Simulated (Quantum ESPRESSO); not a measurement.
# Counting the atoms in a cell of CoTe₂

CoTe₂ (space group Pa3̄, No. 205); a = 6.222 Å. Cell and atoms were relaxed with PBEsol in Quantum ESPRESSO.

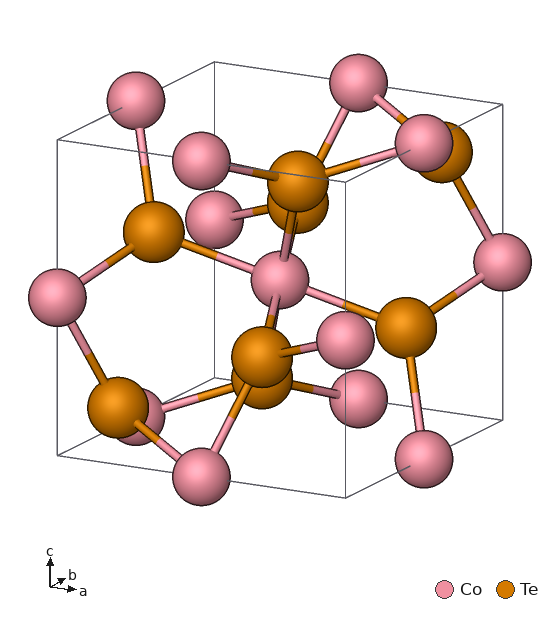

The picture shows more atoms than one cell owns: a corner is shared by eight cells, an edge by four and a face by two. That gives:

| element | place | drawn | share of each | atoms |
| --- | --- | --- | --- | --- |
| Co | on an edge | 12 | 1/4 | 3 |
| Co | inside | 1 | 1 | 1 |
| Te | inside | 8 | 1 | 8 |

So the cell holds 4 Co and 8 Te, which is four formula units of CoTe₂.

Its volume is 240.89 Å³ and the atoms in it weigh 1256.53 u, so the density is 1256.53 × 1.6605 / 240.89 = 8.66 g/cm³.

This is not the usual form of CoTe₂, which has the space group P3̄m1.

Measured cost: 22 min on 4 MPI ranks of Arm Neoverse V2, shared host (Quantum ESPRESSO's pw.x, cell relaxation, PBEsol, spin-polarised, CoTe2, 12 atoms, k-mesh 4×4×4, cutoff 612.3 eV).

[This study's Quantum ESPRESSO runs used version 7.5.]
